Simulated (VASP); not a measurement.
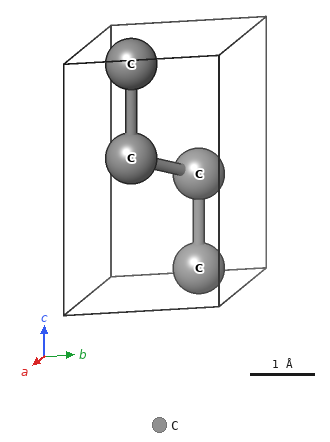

Fig. 1: The input geometry (ball-and-stick view of the cell of the calculation, seen slightly off an axis).

**Band-structure run of C**

System: C (4 atoms in the cell).
Method: Kohn-Sham DFT of a periodic cell, MS2, VASP PAW PBE potentials, recommended, no spin polarisation (VASP 6.6.1).

The structure derives from an entry of the Crystallography Open Database.

INCAR:
```
SYSTEM = C
PREC = Accurate ; ENCUT = 520
EDIFF = 1E-7 ; ISMEAR = -1
SIGMA = 0.05 ; LREAL = .FALSE.
LASPH = .TRUE. ; NELM = 80
ALGO = Normal ; ISIF = 2
LWAVE = .FALSE. ; LCHARG = .FALSE.
METAGGA = MS2 ; LMIXTAU = .TRUE.
NBANDS = 16
```

KPOINTS:
```
regular mesh
0
G
  12 12 7
  0 0 0
```

KPOINTS_OPT:
```
path GMKGALHA,LM,KH
20
line-mode
reciprocal
 0.0000000000  0.0000000000  0.0000000000  G
 0.5000000000  0.0000000000  0.0000000000  M

 0.5000000000  0.0000000000  0.0000000000  M
 0.3333333333  0.3333333333  0.0000000000  K

 0.3333333333  0.3333333333  0.0000000000  K
 0.0000000000  0.0000000000  0.0000000000  G

 0.0000000000  0.0000000000  0.0000000000  G
 0.0000000000  0.0000000000  0.5000000000  A

 0.0000000000  0.0000000000  0.5000000000  A
 0.5000000000  0.0000000000  0.5000000000  L

 0.5000000000  0.0000000000  0.5000000000  L
 0.3333333333  0.3333333333  0.5000000000  H

 0.3333333333  0.3333333333  0.5000000000  H
 0.0000000000  0.0000000000  0.5000000000  A

 0.5000000000  0.0000000000  0.5000000000  L
 0.5000000000  0.0000000000  0.0000000000  M

 0.3333333333  0.3333333333  0.0000000000  K
 0.3333333333  0.3333333333  0.5000000000  H
```

POSCAR:
```
C
1.0
    2.5221000000      0.0000000000      0.0000000000
   -1.2610500000      2.1842026709      0.0000000000
    0.0000000000      0.0000000000      4.1186000000
C
4
Direct
    0.6666666667      0.3333333333      0.9375000000
    0.3333333333      0.6666666667      0.4375000000
    0.6666666667      0.3333333333      0.5625000000
    0.3333333333      0.6666666667      0.0625000000
```

Machine: 1 thread of Intel Xeon (Sapphire Rapids), 64 GiB of memory available, shared host.

Launched with:
```bash
cat potpaw_PBE.64/C/POTCAR > POTCAR
mpirun -np 1 vasp_std > vasp.out
```

OSZICAR:
```
N       E                     dE             d eps       ncg     rms          rms(c)
DAV:   1    -0.128730155272E+02   -0.12873E+02   -0.78127E+03  2432   0.921E+02
DAV:   2    -0.642148117775E+02   -0.51342E+02   -0.47657E+02  3440   0.173E+02
DAV:   3    -0.656802269589E+02   -0.14654E+01   -0.14623E+01  2936   0.245E+01
DAV:   4    -0.656839114226E+02   -0.36845E-02   -0.36839E-02  3136   0.143E+00
DAV:   5    -0.656839278304E+02   -0.16408E-04   -0.16407E-04  2888   0.800E-02    0.763E+00
DAV:   6    -0.434560691257E+02    0.22228E+02   -0.24455E+00  2448   0.131E+01    0.512E+00
DAV:   7    -0.349016403770E+02    0.85544E+01   -0.31270E+00  2432   0.146E+01    0.166E+00
DAV:   8    -0.437472566474E+02   -0.88456E+01   -0.13557E+00  2480   0.117E+01    0.122E+00
DAV:   9    -0.437527873384E+02   -0.55307E-02   -0.57890E-02  3480   0.163E+00    0.128E+00
DAV:  10    -0.437495500884E+02    0.32372E-02   -0.44740E-03  2472   0.693E-01    0.130E+00
DAV:  11    -0.437552088333E+02   -0.56587E-02   -0.13672E-03  2864   0.388E-01    0.145E+00
DAV:  12    -0.438027041335E+02   -0.47495E-01   -0.99358E-02  2768   0.252E+00    0.364E+00
DAV:  13    -0.437829050058E+02    0.19799E-01   -0.19805E-02  2736   0.991E-01    0.203E+00
DAV:  14    -0.438263932716E+02   -0.43488E-01   -0.77412E-02  2984   0.221E+00    0.171E+00
DAV:  15    -0.438129830787E+02    0.13410E-01   -0.79646E-03  2432   0.806E-01    0.137E+00
DAV:  16    -0.438064958108E+02    0.64873E-02   -0.90528E-03  2968   0.773E-01    0.709E-01
DAV:  17    -0.438057347941E+02    0.76102E-03   -0.26424E-03  3088   0.428E-01    0.694E-02
DAV:  18    -0.438056191683E+02    0.11563E-03   -0.11793E-04  2560   0.106E-01    0.678E-02
DAV:  19    -0.438057779873E+02   -0.15882E-03   -0.43466E-05  2776   0.597E-02    0.195E-02
DAV:  20    -0.438056606592E+02    0.11733E-03   -0.73902E-06  2720   0.299E-02    0.600E-03
DAV:  21    -0.438057440718E+02   -0.83413E-04   -0.11341E-06  2688   0.124E-02    0.875E-03
DAV:  22    -0.438057108522E+02    0.33220E-04   -0.53707E-07  2808   0.673E-03    0.126E-03
DAV:  23    -0.438057212145E+02   -0.10362E-04   -0.36712E-08  1464   0.199E-03    0.102E-03
DAV:  24    -0.438057159832E+02    0.52314E-05   -0.98461E-09  1296   0.918E-04    0.654E-05
DAV:  25    -0.438057187185E+02   -0.27353E-05   -0.15934E-09  1272   0.409E-04    0.844E-06
DAV:  26    -0.438057184096E+02    0.30885E-06   -0.70080E-11  1256   0.850E-05    0.466E-06
DAV:  27    -0.438057186666E+02   -0.25700E-06   -0.18536E-11  1224   0.455E-05    0.809E-06
DAV:  28    -0.438057185744E+02    0.92252E-07   -0.32739E-12  1240   0.169E-05
   1 F= -.43805719E+02 E0= -.43805719E+02  d E =-.363292E-10
       N       E                     dE             ncg
DAV:   1     0.558527413689E+04   -0.29021E+05     2440
DAV:   2     0.112635661120E+04   -0.44589E+04     3400
DAV:   3     0.992748348457E+03   -0.13361E+03     3152
DAV:   4     0.992284558201E+03   -0.46379E+00     3016
DAV:   5     0.992281503850E+03   -0.30544E-02     3072
DAV:   6     0.992281466955E+03   -0.36895E-04     3056
DAV:   7     0.992281466381E+03   -0.57400E-06     2704
DAV:   8     0.992281466359E+03   -0.22094E-07     2480
       N       E                     dE             ncg
DAV:   1     0.521367477860E+04   -0.43334E+05     2440
DAV:   2     0.718921235720E+03   -0.44948E+04     3608
DAV:   3     0.575978831071E+03   -0.14294E+03     2936
DAV:   4     0.575555726731E+03   -0.42310E+00     3136
DAV:   5     0.575554259323E+03   -0.14674E-02     2928
DAV:   6     0.575554251212E+03   -0.81112E-05     3096
DAV:   7     0.575554251161E+03   -0.50328E-07     2336
       N       E                     dE             ncg
DAV:   1     0.343819892256E+05   -0.22755E+05      896
DAV:   2     0.330243444930E+05   -0.13576E+04     1160
DAV:   3     0.329899067482E+05   -0.34438E+02     1208
DAV:   4     0.329898050097E+05   -0.10174E+00     1056
DAV:   5     0.329898046081E+05   -0.40166E-03     1208
DAV:   6     0.329898046052E+05   -0.28848E-05     1032
DAV:   7     0.329898046051E+05   -0.24134E-07     1016
```

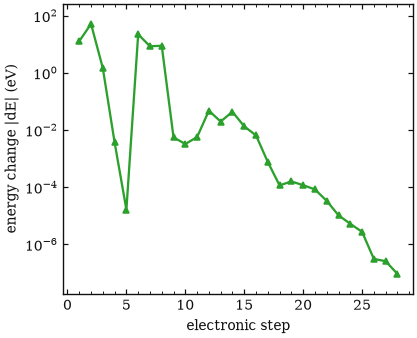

Fig. 2: Convergence of the self-consistent field: energy change |dE| against the electronic step. It takes 28 electronic steps. The density is held fixed in the first few steps, and dE rises again when its update begins.

Parts of OUTCAR:
```
SYSTEM = C
   PREC = Accurate
   ENCUT = 520
   EDIFF = 1E-7
   ISMEAR = -1
   LREAL = .FALSE.
   LASPH = .TRUE.
   NELM = 80
   ISIF = 2
   METAGGA = MS2

 ion  position               nearest neighbor table
   1  0.667  0.333  0.938-   4 1.54   4 1.54   4 1.54   3 1.54
   2  0.333  0.667  0.438-   3 1.54   3 1.54   3 1.54   4 1.54
   3  0.667  0.333  0.562-   2 1.54   2 1.54   2 1.54   1 1.54
   4  0.333  0.667  0.062-   1 1.54   1 1.54   1 1.54   2 1.54

  LATTYP: Found a hexagonal cell.
 ALAT       =     2.5221000000
 C/A-ratio  =     1.6330042425

  Lattice vectors:

 A1 = (   2.5221000000,   0.0000000000,   0.0000000000)
 A2 = (  -1.2610500000,   2.1842026709,   0.0000000000)
 A3 = (   0.0000000000,   0.0000000000,   4.1186000000)

Analysis of symmetry for initial positions (statically):
=====================================================================
 Subroutine PRICEL returns:
 Original cell was already a primitive cell.

 Routine SETGRP: Setting up the symmetry group for a
 hexagonal supercell.

 Subroutine GETGRP returns: Found 24 space group operations
 (whereof 12 operations were pure point group operations)
 out of a pool of 24 trial point group operations.

The static configuration has the point symmetry D_3d.
 The point group associated with its full space group is D_6h.

Analysis of symmetry for dynamics (positions and initial velocities):
=====================================================================
 Subroutine PRICEL returns:
 Original cell was already a primitive cell.

 Routine SETGRP: Setting up the symmetry group for a
 hexagonal supercell.

 Subroutine GETGRP returns: Found 24 space group operations
 (whereof 12 operations were pure point group operations)
 out of a pool of 24 trial point group operations.

The dynamic configuration has the point symmetry D_3d.
 The point group associated with its full space group is D_6h.

 Subroutine INISYM returns: Found 24 space group operations
 (whereof 12 operations are pure point group operations),
 and found     1 'primitive' translations

----------------------------------------------------------------------------------------

                                     Primitive cell

  volume of cell :      22.6885

  direct lattice vectors                    reciprocal lattice vectors
     2.522100000  0.000000000  0.000000000     0.396494984  0.228916486  0.000000000
    -1.261050000  2.184202671  0.000000000     0.000000000  0.457832972  0.000000000
     0.000000000  0.000000000  4.118600000     0.000000000  0.000000000  0.242800952

  length of vectors
     2.522100000  2.522100000  4.118600000     0.457832972  0.457832972  0.242800952

  position of ions in fractional coordinates (direct lattice)
     0.666666667  0.333333333  0.937500000
     0.333333333  0.666666667  0.437500000
     0.666666667  0.333333333  0.562500000
     0.333333333  0.666666667  0.062500000

  ion indices of the primitive-cell ions
   primitive index   ion index
                 1           1
                 2           2
                 3           3
                 4           4

----------------------------------------------------------------------------------------

 KPOINTS: regular mesh

Automatic generation of k-mesh.
 Grid dimensions read from file:
 generate k-points for:   12   12    7

 Generating k-lattice:

  Cartesian coordinates                     Fractional coordinates (reciprocal lattice)
     0.033041249  0.019076374  0.000000000     0.083333333  0.000000000  0.000000000
     0.000000000  0.038152748  0.000000000     0.000000000  0.083333333  0.000000000
     0.000000000  0.000000000  0.034685850     0.000000000  0.000000000  0.142857143

  Length of vectors
     0.038152748  0.038152748  0.034685850

  Shift w.r.t. Gamma in fractional coordinates (k-lattice)
     0.000000000  0.000000000  0.000000000

 Subroutine IBZKPT returns following result:
 ===========================================

 Found     76 irreducible k-points:

 Following reciprocal coordinates:
            Coordinates               Weight
  0.000000  0.000000  0.000000      1.000000
  0.083333  0.000000  0.000000      6.000000
  0.166667  0.000000  0.000000      6.000000
  0.250000  0.000000  0.000000      6.000000
  0.333333  0.000000  0.000000      6.000000
  0.416667 -0.000000  0.000000      6.000000
  0.500000  0.000000  0.000000      3.000000
  0.083333  0.083333  0.000000      6.000000
  0.166667  0.083333  0.000000     12.000000
  0.250000  0.083333  0.000000     12.000000
  0.333333  0.083333  0.000000     12.000000
  0.416667  0.083333  0.000000     12.000000
  0.166667  0.166667  0.000000      6.000000
  0.250000  0.166667  0.000000     12.000000
  0.333333  0.166667  0.000000     12.000000
  0.416667  0.166667  0.000000      6.000000
  0.250000  0.250000  0.000000      6.000000
  0.333333  0.250000  0.000000     12.000000
  0.333333  0.333333  0.000000      2.000000
  0.000000  0.000000  0.142857      2.000000
  0.083333  0.000000  0.142857     12.000000
  0.166667  0.000000  0.142857     12.000000
  0.250000  0.000000  0.142857     12.000000
  0.333333  0.000000  0.142857     12.000000
 [... further k-points ...]
   k-points           NKPTS =     76   k-points in BZ     NKDIM =     76   number of bands    NBANDS=     16
   number of dos      NEDOS =    301   number of ions     NIONS =      4
   total plane-waves  NPLWV =  12800
   dimension x,y,z NGX =    20 NGY =   20 NGZ =   32
   dimension x,y,z NGXF=    40 NGYF=   40 NGZF=   64
   ions per type =               4
   NGX,Y,Z   is equivalent  to a cutoff of  13.18, 13.18, 12.92 a.u.
   NGXF,Y,Z  is equivalent  to a cutoff of  26.37, 26.37, 25.83 a.u.
 SYSTEM =  C
   PREC   = accura    normal or accurate (medium, high low for compatibility)
   ISTART =      0    job   : 0-new  1-cont  2-samecut
   ICHARG =      2    charge: 1-file 2-atom 10-const
   ISPIN  =      1    spin polarized calculation?
   LNONCOLLINEAR =      F non collinear calculations
   LSORBIT =      F    spin-orbit coupling
   LASPH  =      T    aspherical Exc in radial PAW
   ENCUT  =  520.0 eV  38.22 Ry    6.18 a.u.   4.69  4.69  7.66*2*pi/ulx,y,z
   NELM   =     80;   NELMIN=  2; NELMDL= -5     # of ELM steps
   EDIFF  = 0.1E-06   stopping-criterion for ELM
   LREAL  =      F    real-space projection
   EDIFFG = 0.1E-05   stopping-criterion for IOM
   NSW    =      0    number of steps for IOM
   IBRION =     -1    ionic relax: 0-MD 1-quasi-New 2-CG
   NFREE  =      0    steps in history (QN), initial steepest desc. (CG)
   ISIF   =      2    stress and relaxation
   ISYM   =      2    0-nonsym 1-usesym 2-fastsym
   POTIM  = 0.5000    time-step for ionic-motion
   TEBEG  =    0.0;   TEEND  =   0.0 temperature during run
   PSTRESS=    0.0 pullay stress
   NELECT =      16.0000    total number of electrons
   NUPDOWN=      -1.0000    fix difference up-down
   EMIN   =  10.00;   EMAX   =-10.00  energy-range for DOS
   EFERMI =   0.00;   METHOD = LEGACY
   ISMEAR =    -1;   SIGMA  =   0.05  broadening in eV -4-tet -1-fermi 0-gaus
   EFERMI_NEDOS =   21; number of points for ismear=-14 and -15
   IALGO  =     38    algorithm
   IMIX   =      4    mixing-type and parameters
     AMIX     =   0.40;   BMIX     =  1.00
     AMIX_MAG =   1.60;   BMIX_MAG =  1.00
  volume/ion in A,a.u.               =       5.67        38.28
  Fermi-wavevector in a.u.,A,eV,Ry     =   1.457180  2.753671 28.890252  2.123374
  Thomas-Fermi vector in A             =   2.574012
   LORBIT       =      0    0 simple, 1 ext, 2 COOP (PROOUT), +10 PAW based schemes
   METAGGA = MS2    functional components
   LHFCALC =     F    Hartree Fock is set to
   AEXX    =    0.0000 exact exchange contribution
   IVDW    =     0    specifies the selected vdW correction
   LEPSILON=     F    determine dielectric tensor
   LRPA    =     F    only Hartree local field effects (RPA)
 non-spin polarized calculation
  energy-cutoff  :      520.00
  volume of cell :       22.69
 maximum number of plane-waves:       625
 NGX is ok and might be reduce to    20
   NGX =  9   NGY =  9   NGZ = 15

 number of electron      16.0000000 magnetization

 Free energy of the ion-electron system (eV)
  ---------------------------------------------------
  ext. energy  EPLUGINS =         0.00000000
  ---------------------------------------------------
  free energy    TOTEN  =       -43.80571857 eV

  energy without entropy =      -43.80571857  energy(sigma->0) =      -43.80571857

 E-fermi :  10.7001     XC(G=0): -13.8832     alpha+bet :-17.6695

 val. band max:        9.7746086677   @ k =   0.0000   0.0000   0.0000
 cond. band min:      13.7066178100   @ k =   0.3333   0.3333   0.0000
 fundamental gap:      3.9320091424
 Fermi energy:        10.7001254624

 k-point     1 :       0.0000    0.0000    0.0000
  band No.  band energies     occupation
      1     -12.5834      2.00000
      2      -6.6735      2.00000
      3      -4.0865      2.00000
      4       6.4910      2.00000
      5       6.4910      2.00000
      6       9.2958      2.00000
      7       9.7746      2.00000
      8       9.7746      2.00000
      9      15.5138      0.00000
     10      15.5138      0.00000
     11      16.6687      0.00000
     12      18.2319      0.00000
     13      20.5045      0.00000
     14      20.5045      0.00000
     15      25.3121      0.00000
     16      27.3558      0.00000

 k-point     2 :       0.0833    0.0000    0.0000
  band No.  band energies     occupation
      1     -12.4087      2.00000
      2      -6.5145      2.00000
      3      -3.9296      2.00000
      4       5.6344      2.00000
      5       6.1530      2.00000
      6       9.0319      2.00000
      7       9.0703      2.00000
      8       9.4771      2.00000
      9      15.5602      0.00000
     10      15.9790      0.00000
     11      16.9726      0.00000
     12      18.8259      0.00000
     13      20.6198      0.00000
     14      21.0588      0.00000
     15      25.5141      0.00000
     16      27.1950      0.00000

 k-point     3 :       0.1667    0.0000    0.0000
  band No.  band energies     occupation
      1     -11.8868      2.00000
      2      -6.0398      2.00000
      3      -3.4744      2.00000
      4       3.6202      2.00000
      5       5.3692      2.00000
      6       7.3736      2.00000
      7       8.3014      2.00000
      8       8.7703      2.00000
      9      15.4363      0.00000
     10      17.0419      0.00000
     11      17.5962      0.00000
     12      20.2376      0.00000
     13      20.8750      0.00000
     14      22.4938      0.00000
     15      25.2258      0.00000
     16      26.1468      0.00000

 k-point     4 :       0.2500    0.0000    0.0000
  band No.  band energies     occupation
      1     -11.0258      2.00000
      2      -5.2550      2.00000
      3      -2.7976      2.00000
      4       1.2584      2.00000
      5       4.5067      2.00000
      6       5.2705      2.00000
      7       7.1959      2.00000
      8       7.9730      2.00000
      9      15.1574      0.00000
     10      18.0796      0.00000
     11      18.2348      0.00000
     12      20.7057      0.00000
     13      21.1607      0.00000
     14      24.3585      0.00000
     15      24.6466      0.00000
     16      26.9599      0.00000

 k-point     5 :       0.3333    0.0000    0.0000
  band No.  band energies     occupation
      1      -9.8465      2.00000
      2      -4.1751      2.00000
      3      -2.4831      2.00000
      4      -0.5203      2.00000
      5       3.0996      2.00000
      6       3.7908      2.00000
      7       5.8465      2.00000
      8       7.3007      2.00000
      9      14.8645      0.00000
     10      18.7005      0.00000
     11      18.7735      0.00000
     12      19.6160      0.00000
     13      21.5265      0.00000
     14      26.1913      0.00000
     15      26.2388      0.00000
     16      26.3820      0.00000

 [... the levels of 18 k-points are left out ...]

 k-point    24 :       0.3333    0.0000    0.1429
  band No.  band energies     occupation
      1      -9.7046      2.00000
      2      -5.0835      2.00000
      3      -1.8737      2.00000
      4       0.0927      2.00000
      5       2.5774      2.00000
      6       3.9170      2.00000
      7       6.1290      2.00000
      8       7.0433      2.00000
      9      14.9234      0.00000
     10      18.2634      0.00000
     11      18.8750      0.00000
     12      19.1335      0.00000
     13      22.6365      0.00000
     14      24.2797      0.00000
     15      25.8257      0.00000
     16      27.5123      0.00000

 [... further k-points ...]

------------------------ aborting loop because EDIFF is reached ----------------------------------------

  FORCE on cell =-STRESS in cart. coord.  units (eV):
  Direction    XX          YY          ZZ          XY          YZ          ZX
  --------------------------------------------------------------------------------------
  -------------------------------------------------------------------------------------
  Total       -1.6710687     -1.6710687      1.8286572      0.0000000      0.0000000     -0.0000000
  in kB     -118.0048971   -118.0048971    129.1332380      0.0000000      0.0000000     -0.0000000
  external PRESSURE =     -35.6255187 kB  Pullay stress =       0.0000000 kB

 VOLUME and BASIS-vectors are now :
 -----------------------------------------------------------------------------
  energy-cutoff  :      520.00
  volume of cell :       22.69
      direct lattice vectors                 reciprocal lattice vectors
     2.522100000  0.000000000  0.000000000     0.396494984  0.228916486  0.000000000
    -1.261050000  2.184202671  0.000000000     0.000000000  0.457832972  0.000000000
     0.000000000  0.000000000  4.118600000     0.000000000  0.000000000  0.242800952

 POSITION                                       TOTAL-FORCE (eV/Angst)
 -----------------------------------------------------------------------------------
      1.26105      0.72807      3.86119         0.000000     -0.000000     -0.024506
     -0.00000      1.45614      1.80189        -0.000000      0.000000     -0.024506
      1.26105      0.72807      2.31671         0.000000     -0.000000      0.024506
     -0.00000      1.45614      0.25741        -0.000000      0.000000      0.024506
 -----------------------------------------------------------------------------------
    total drift:                                0.000000     -0.000000      0.000000

  FREE ENERGIE OF THE ION-ELECTRON SYSTEM (eV)
  ---------------------------------------------------
  free  energy   TOTEN  =       -43.8057185744 eV

  energy  without entropy=      -43.8057185744  energy(sigma->0) =      -43.80571857
```

CONTCAR:
```
C
   1.00000000000000
     2.5221000000000000    0.0000000000000000    0.0000000000000000
    -1.2610500000000000    2.1842026709000000    0.0000000000000000
     0.0000000000000000    0.0000000000000000    4.1185999999999998
  C
     4
Direct
     0.6666666667000030    0.3333333332999970    0.9375000000000000
     0.3333333332999970    0.6666666667000030    0.4375000000000000
     0.6666666667000030    0.3333333332999970    0.5625000000000000
     0.3333333332999970    0.6666666667000030    0.0625000000000000

  0.00000000E+00  0.00000000E+00  0.00000000E+00
  0.00000000E+00  0.00000000E+00  0.00000000E+00
  0.00000000E+00  0.00000000E+00  0.00000000E+00
  0.00000000E+00  0.00000000E+00  0.00000000E+00
```

Results in brief:

- outcome: converged
- space group (tolerance 0.01 Å): P6₃/mmc (194)
- electrons treated: 16
- free energy: −43.8057 eV
- Fermi energy of the self-consistent step: 10.700 eV
- gap on the k-point mesh: 3.93 eV
- gap on the band path: 3.93 eV
- pressure: −3.56 GPa
- largest force (length of the vector): 0.025 eV/Å
- wall time: 2.8 min
- peak memory: 0.15 GiB
